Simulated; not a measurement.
# Zone-centre vibrations of Li₃ClO

Li₃ClO (space group Pm3̄m, No. 221); a = 3.833 Å. Zone-centre modes computed with PBEsol by linear response (a plane-wave cutoff of 980 eV and 6 × 6 × 6 k-points). Each line is drawn with a width of 12 cm⁻¹, chosen for the plot; the lines are those of transverse modes, and the longitudinal ones of polar modes lie higher.

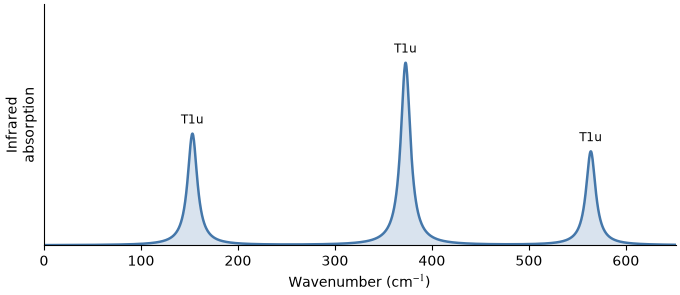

The primitive cell has five atoms, so there are 12 optical modes at the zone centre; they fall on four frequencies. In the infrared spectrum the T1u mode at 372.9 cm⁻¹ is the strongest. The vibrations raise the dielectric constant from 3.23 (electrons alone) to 15.08.

Run time: 31 s on 4 threads of Arm Neoverse V2, shared host (DFPT phonons, PBEsol, Li3ClO, 5 atoms, k-mesh 6×6×6, cutoff 979.6 eV).
